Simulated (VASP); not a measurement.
# Bands of PbTe along high-symmetry lines, by element

PbTe (space group Fm3̄m, No. 225), a = 6.462 Å. Computed with TB-mBJ and spin–orbit coupling in VASP (a plane-wave cutoff of 350 eV and 6 × 6 × 6 k-points). The size of the dots shows how much of each state lies on each element, as shares of the weight projected on atoms.

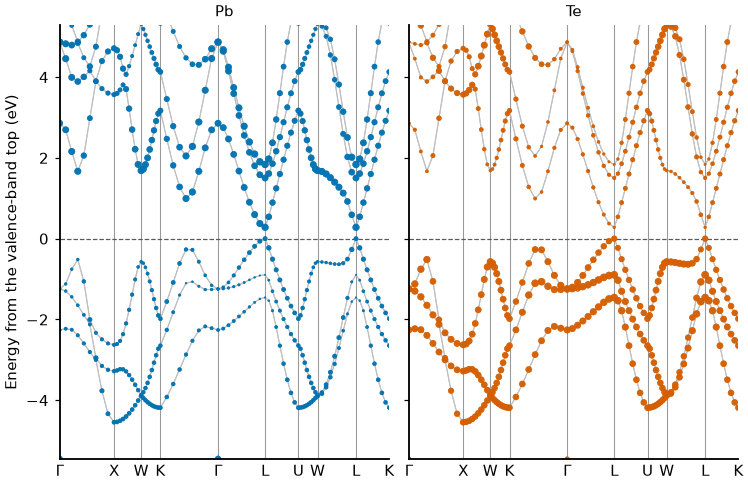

At the valence-band top, at L, 62 % of the weight lies on Te and 38 % on Pb. At the conduction-band bottom, at L, 83 % of the weight lies on Pb and 17 % on Te. Both band edges lie at L on this path. The smallest gap on the path, 0.28 eV, is a vertical one to within 0.01 eV.

Run time: 79 s on 4 MPI ranks of AMD EPYC 9R14 (Zen 4), shared host (VASP, SCF and bands, TB-mBJ, spin-orbit, TePb, 2 atoms, k-mesh 6×6×6, cutoff 350 eV).
